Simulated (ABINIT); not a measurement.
# Quasiparticle gap of WO3 (P6/mmm) in ABINIT

Wanted: ground state, empty states, screening and self-energy for WO3 (P6/mmm).

Method: PBEsol and many-body steps on it, plane waves, in ABINIT 10.8.3.

## 1. The structure

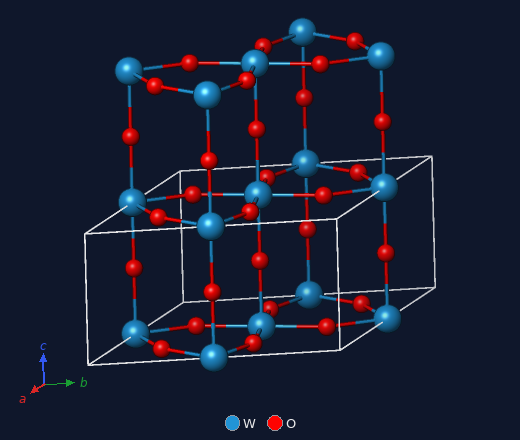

Start, viewed slightly off an axis; tungsten blue, oxygen red. 1×1×2 cells are drawn. Some periodic images of atoms are drawn too.

Coordinates:

```cif
data_structure
_symmetry_space_group_name_H-M 'P6/mmm'
_symmetry_Int_Tables_number 191
_cell_length_a 7.2980
_cell_length_b 7.2980
_cell_length_c 3.8990
_cell_angle_alpha 90.000
_cell_angle_beta 90.000
_cell_angle_gamma 120.000
_cell_volume 179.84
loop_
_atom_site_label
_atom_site_type_symbol
_atom_site_symmetry_multiplicity
_atom_site_Wyckoff_symbol
_atom_site_fract_x
_atom_site_fract_y
_atom_site_fract_z
_atom_site_occupancy
W1 W 3 f 0.50000 0.00000 0.00000 1
O1 O 3 g 0.50000 0.00000 0.50000 1
O2 O 6 l 0.21200 0.42400 0.00000 1
```

The cell and positions come from the Crystallography Open Database and are kept as given unless a step says otherwise. Spin-orbit coupling is left out unless a step names it.

## 2. Ground state

This step: ABINIT 10.8.3; DFT, PBEsol, plane waves, norm-conserving pseudopotentials.

The ground-state density comes first.

Input file run.abi:

```
acell 3*1.0 Angstrom
rprim 
  7.297999999989 0.000000000003 0.000000000000
  -3.648999999997 6.320253396808 0.000000000000
  0.000000000000 0.000000000000 3.899000000000
ntypat 2
znucl 74 8
natom 12
typat 1 1 1 2 2 2 2 2 2 2 2 2
xred 
  0.500000000000 0.000000000000 0.000000000000
  0.500000000000 0.500000000000 0.000000000000
  0.000000000000 0.500000000000 0.000000000000
  0.500000000000 0.000000000000 0.500000000000
  0.500000000000 0.500000000000 0.500000000000
  0.000000000000 0.500000000000 0.500000000000
  0.212000000000 0.424000000000 0.000000000000
  0.788000000000 0.212000000000 0.000000000000
  0.576000000000 0.788000000000 0.000000000000
  0.788000000000 0.576000000000 0.000000000000
  0.212000000000 0.788000000000 0.000000000000
  0.424000000000 0.212000000000 0.000000000000
pp_dirpath "pseudos"
pseudos "W.upf, O.upf"
ecut 36
ngkpt 3 3 4
nshiftk 1
shiftk 0 0 0
kptopt 1
chksymbreak 0
nband 58
occopt 1
tolvrs 1e-08
nstep 60
prtwf 0
optforces 0
optstress 0
indata_prefix "in"
outdata_prefix "out"
tmpdata_prefix "tmp"
```

On the command line:

```
OMP_NUM_THREADS=1 mpirun -n 4 abinit run.abi > log
```

Numbers of over 12 decimals in the logs are rounded to 6 here.

Output:

```text
.Version 10.8.3 of ABINIT. v10.8.2 released Aug 2026.

 Symmetries : space group P6/m m m (#191); Bravais hP (primitive hexag.)
================================================================================
 Values of the parameters that define the memory need of the present run
     intxc =       0    ionmov =       0      iscf =       7    lmnmax =       8
     lnmax =       8     mgfft =      80  mpssoang =       4    mqgrid =    3226
     natom =      12  nloc_mem =       1    nspden =       1   nspinor =       1
    nsppol =       1      nsym =      24    n1xccc =    2501    ntypat =       2
    occopt =       1   xclevel =       2
-    mband =          58        mffmem =           1         mkmem =           3
       mpw =       12538          nfft =      256000          nkpt =           9
================================================================================
  Rough estimation (10% accuracy) of disk space for files :
================================================================================

--------------------------------------------------------------------------------
------------- Echo of variables that govern the present computation ------------
--------------------------------------------------------------------------------
 -outvars: echo values of preprocessed input variables --------
            acell      1.8897261259E+00  1.8897261259E+00  1.8897261259E+00 Bohr

      chksymbreak           0
             ecut      3.60000000E+01 Hartree
-          fftalg         312

              ixc     -116133
              kpt      0.00000000E+00  0.00000000E+00  0.00000000E+00
                       3.33333333E-01  0.00000000E+00  0.00000000E+00
                       3.33333333E-01  3.33333333E-01  0.00000000E+00
                       0.00000000E+00  0.00000000E+00  2.50000000E-01
                       3.33333333E-01  0.00000000E+00  2.50000000E-01
                       3.33333333E-01  3.33333333E-01  2.50000000E-01
                       0.00000000E+00  0.00000000E+00  5.00000000E-01
                       3.33333333E-01  0.00000000E+00  5.00000000E-01
                       3.33333333E-01  3.33333333E-01  5.00000000E-01
         kptrlatt        3    0    0      0    3    0      0    0    4
          kptrlen      2.94721687E+01
P           mkmem           3
            natom          12
            nband          58
            ngfft          80      80      40
             nkpt           9
            nstep          60
             nsym          24
           ntypat           2
              occ      2.000000  2.000000  2.000000  2.000000  2.000000  2.000000
                       2.000000  2.000000  2.000000  2.000000  2.000000  2.000000
                       2.000000  2.000000  2.000000  2.000000  2.000000  2.000000
                       2.000000  2.000000  2.000000  2.000000  2.000000  2.000000
                       2.000000  2.000000  2.000000  2.000000  2.000000  2.000000
                       2.000000  2.000000  2.000000  2.000000  2.000000  2.000000
                       2.000000  2.000000  2.000000  2.000000  2.000000  2.000000
                       2.000000  2.000000  2.000000  2.000000  2.000000  2.000000
                       0.000000  0.000000  0.000000  0.000000  0.000000  0.000000
                       0.000000  0.000000  0.000000  0.000000
        optforces           0
        optstress           0
            prtwf           0
            rprim      7.2980000000E+00  3.0000000000E-12  0.0000000000E+00
                      -3.6490000000E+00  6.3202533968E+00  0.0000000000E+00
                       0.0000000000E+00  0.0000000000E+00  3.8990000000E+00
          spgroup         191

           tolvrs      1.00000000E-08

             xred      5.0000000000E-01  1.0777433924E-29  0.0000000000E+00
[...]
znucl       74.00000    8.00000

================================================================================

 chkinp: Checking input parameters for consistency.

================================================================================
== DATASET  1 ==================================================================
-   mpi_nproc: 4, omp_nthreads: 1 (-1 if OMP is not activated)

--- !DatasetInfo
iteration_state: {dtset: 1, }
dimensions: {natom: 12, nkpt: 9, mband: 58, nsppol: 1, nspinor: 1, nspden: 1, mpw: 12538, }
cutoff_energies: {ecut:  36.0, pawecutdg:  -1.0, }
electrons: {nelect:   9.60000000E+01, charge:   0.00000000E+00, occopt:   1.00000000E+00, tsmear:   1.00000000E-02, }

 Real(R)+Recip(G) space primitive vectors, cartesian coordinates (Bohr,Bohr^-1):
 R(1)= 13.7912213  0.0000000  0.0000000  G(1)=  0.0725099  0.0418636  0.0000000
 R(2)= -6.8956106 11.9435480  0.0000000  G(2)=  0.0000000  0.0837272  0.0000000
 R(3)=  0.0000000  0.0000000  7.3680422  G(3)=  0.0000000  0.0000000  0.1357213
 Unit cell volume ucvol=  1.2136353E+03 bohr^3
 Angles (23,13,12)=  9.00000000E+01  9.00000000E+01  1.20000000E+02 degrees

 getcut: wavevector=  0.0000  0.0000  0.0000  ngfft=  80  80  40
         ecut(hartree)=     36.000   => boxcut(ratio)=   2.00998

--- Pseudopotential description ------------------------------------------------
- W Generated using ONCVPSP code by D. R. Hamann
- 74.00000  14.00000  180301                  znucl, zion, pspdat
[...]
--------------------------------------------------------------------------------

_setup2: Arith. and geom. avg. npw (full set) are   12521.028   12521.018

================================================================================

--- !BeginCycle
iteration_state: {dtset: 1, }
solver: {iscf: 7, nstep: 60, nline: 4, wfoptalg: 0, }
tolerances: {tolvrs: 1.00E-08, }

     iter   Etot(hartree)      deltaE(h)  residm     vres2
 ETOT  1  -374.31464690034    -3.743E+02 1.284E-01 4.826E+03
 ETOT  2  -369.94285697045     4.372E+00 5.038E-02 2.145E+04
 ETOT  3  -375.97145172014    -6.029E+00 3.376E-02 5.283E+02
 ETOT  4  -376.02802059840    -5.657E-02 3.027E-02 2.511E+02
 ETOT  5  -376.03779872848    -9.778E-03 5.865E-03 1.869E+02
 ETOT  6  -376.06862651221    -3.083E-02 1.527E-02 1.693E+01
 ETOT  7  -376.07171802127    -3.092E-03 1.281E-02 7.096E-01
 ETOT  8  -376.07178320415    -6.518E-05 5.563E-03 4.934E-02
 ETOT  9  -376.07178440826    -1.204E-06 1.768E-03 2.684E-02
 ETOT 10  -376.07178601416    -1.606E-06 5.033E-03 4.426E-03
 ETOT 11  -376.07178624589    -2.317E-07 1.451E-03 2.623E-04
 ETOT 12  -376.07178625477    -8.874E-09 3.437E-03 1.339E-05
 ETOT 13  -376.07178625768    -2.912E-09 8.737E-04 4.363E-07
 ETOT 14  -376.07178625768     1.705E-13 1.818E-03 3.846E-08
 ETOT 15  -376.07178625763     4.400E-11 4.304E-04 5.611E-09

 At SCF step   15       vres2   =  5.61E-09 < tolvrs=  1.00E-08 =>converged.

--- !ResultsGS
iteration_state: {dtset: 1, }
comment   : Summary of ground state results
lattice_vectors:
- [ 13.7912213,   0.0000000,   0.0000000, ]
- [ -6.8956106,  11.9435480,   0.0000000, ]
- [  0.0000000,   0.0000000,   7.3680422, ]
lattice_lengths: [  13.79122,   13.79122,    7.36804, ]
lattice_angles: [ 90.000,  90.000, 120.000, ] # degrees, (23, 13, 12)
lattice_volume:   1.2136353E+03
convergence: {deltae:  4.400E-11, res2:  5.611E-09, residm:  4.304E-04, diffor:  0.000E+00, }
etotal    :  -3.76071786E+02
entropy   :   0.00000000E+00
fermie    :   1.03723736E-01
cartesian_stress_tensor: null
pressure_GPa: null
xred      :
- [  5.0000E-01,   1.0777E-29,   0.0000E+00,  W]
- [  5.0000E-01,   5.0000E-01,   0.0000E+00,  W]
- [  1.8096E-17,   5.0000E-01,   0.0000E+00,  W]
- [  5.0000E-01,   1.0777E-29,   5.0000E-01,  O]
- [  5.0000E-01,   5.0000E-01,   5.0000E-01,  O]
- [  1.8096E-17,   5.0000E-01,   5.0000E-01,  O]
- [  2.1200E-01,   4.2400E-01,   0.0000E+00,  O]
- [  7.8800E-01,   2.1200E-01,   0.0000E+00,  O]
- [  5.7600E-01,   7.8800E-01,   0.0000E+00,  O]
- [  7.8800E-01,   5.7600E-01,   0.0000E+00,  O]
- [  2.1200E-01,   7.8800E-01,   0.0000E+00,  O]
- [  4.2400E-01,   2.1200E-01,   0.0000E+00,  O]
cartesian_forces: null
force_length_stats: {min: null, max: null, mean: null, }

 Integrated electronic density in atomic spheres:
 ------------------------------------------------
 Atom  Sphere_radius  Integrated_density
[...]
================================================================================

 ----iterations are completed or convergence reached----

 Mean square residual over all n,k,spin=   16.579E-07; max=  43.037E-05
 reduced coordinates (array xred) for   12 atoms
[...]
0.788000000000      0.212000000000      0.000000000000
       0.576000000000      0.788000000000      0.000000000000
       0.788000000000      0.576000000000      0.000000000000
       0.212000000000      0.788000000000      0.000000000000
       0.424000000000      0.212000000000      0.000000000000
 rms dE/dt=  0.0000E+00; max dE/dt=  0.0000E+00; dE/dt below (all hartree)
    1       0.000000000000      0.000000000000      0.000000000000
    2       0.000000000000      0.000000000000      0.000000000000
    3       0.000000000000      0.000000000000      0.000000000000
    4       0.000000000000      0.000000000000      0.000000000000
    5       0.000000000000      0.000000000000      0.000000000000
    6       0.000000000000      0.000000000000      0.000000000000
    7       0.000000000000      0.000000000000      0.000000000000
    8       0.000000000000      0.000000000000      0.000000000000
    9       0.000000000000      0.000000000000      0.000000000000
[...]
cartesian coordinates (angstrom) at end:
[...]
8      4.977236     1.339894     0.000000
    9      1.328236     4.980360     0.000000
   10      3.649000     3.640466     0.000000
   11     -1.328236     4.980360     0.000000
   12      2.320764     1.339894     0.000000
 length scales=  1.889726125908  1.889726125908  1.889726125908 bohr
              =  1.000000000000  1.000000000000  1.000000000000 angstroms
 prteigrs : about to open file out_EIG
 Fermi (or HOMO) energy (hartree) =   0.10372   Average Vxc (hartree)=  -0.34609
 Eigenvalues (hartree) for nkpt=   9  k points:
 kpt#   1, nband= 58, wtk=  0.02778, kpt=  0.0000  0.0000  0.0000 (reduced coord)
  -2.64637   -2.64630   -2.64630   -1.33570   -1.33517   -1.33517   -1.33218   -1.33071
  -1.33071   -1.32811   -1.32782   -1.32782   -0.57665   -0.55710   -0.55710   -0.52974
  -0.52974   -0.52911   -0.50146   -0.49825   -0.49825   -0.16296   -0.15650   -0.15650
  -0.11240   -0.04250   -0.03457   -0.03457   -0.01745   -0.00531   -0.00136   -0.00031
  -0.00031    0.00774    0.00774    0.01153    0.01153    0.04389    0.04389    0.04875
   0.05449    0.05449    0.05762    0.05762    0.06376    0.06986    0.07144    0.07144
   0.12401    0.12838    0.12838    0.19188    0.19188    0.25311    0.25710    0.25710
   0.26325    0.31882
 prteigrs : prtvol=0 or 1, do not print more k-points.

--- !EnergyTerms
iteration_state     : {dtset: 1, }
comment             : Components of total free energy in Hartree
kinetic             :  1.59093000791175E+02
hartree             :  1.42870250190277E+02
xc                  : -8.60797960546327E+01
Ewald energy        : -1.79535367267730E+02
psp_core            :  7.16679936732552E+00
local_psp           : -4.34411794388769E+02
non_local_psp       :  1.48251211047203E+01
total_energy        : -3.76071786257635E+02
total_energy_eV     : -1.02334346320725E+04
band_energy         : -5.01937622821300E+01

== END DATASET(S) ==============================================================
================================================================================

 -outvars: echo values of variables after computation  --------
           etotal     -3.7607178626E+02
            nband          58
             nkpt           9
          spgroup         191
 [... the other variables as echoed above ...]

 Calculation completed.
```

Run time: 3.2 min. Hardware: 4 MPI ranks of Arm Neoverse V1, shared host; peak memory 0.58 GiB; 13 min of CPU time.

This step gave:

```
total energy               : -10233.4346 eV
gap                        : 0.5521 eV
k of the valence top       : 0, 0, 0.5
k of the conduction bottom : 0, 0, 0
least direct gap           : 1.431 eV
```

The gap is indirect, with the least direct gap 0.88 eV higher.

[end of part 1 of 3]

[Paths, hosts, dates, memory and timing lines, banners, echoed tables and standing remarks are left out of the program output.]

[Logs are printed without paths, hosts, clocks, repeated set-up lines and the standing remarks that a program may print on its own settings, such as how far it seeks lower states.]

[Runs of the session that timed out or met a known fault of the program may be left out.]

[Hosts, paths, dates, database ids (printed as entryN), source tags and the programs' standing remarks are cut or masked in the printed files.]

[G0W0 gaps are taken among the corrected bands and points alone; a level outside them can change the order at an edge.]

[Where the unnamed code stands beside ABINIT at settings called matched, ABINIT's density can come from a denser mesh and the files from another edition; pairs whose starting gaps differed by over 0.03 eV were left out, so agreement reads better than it is.]
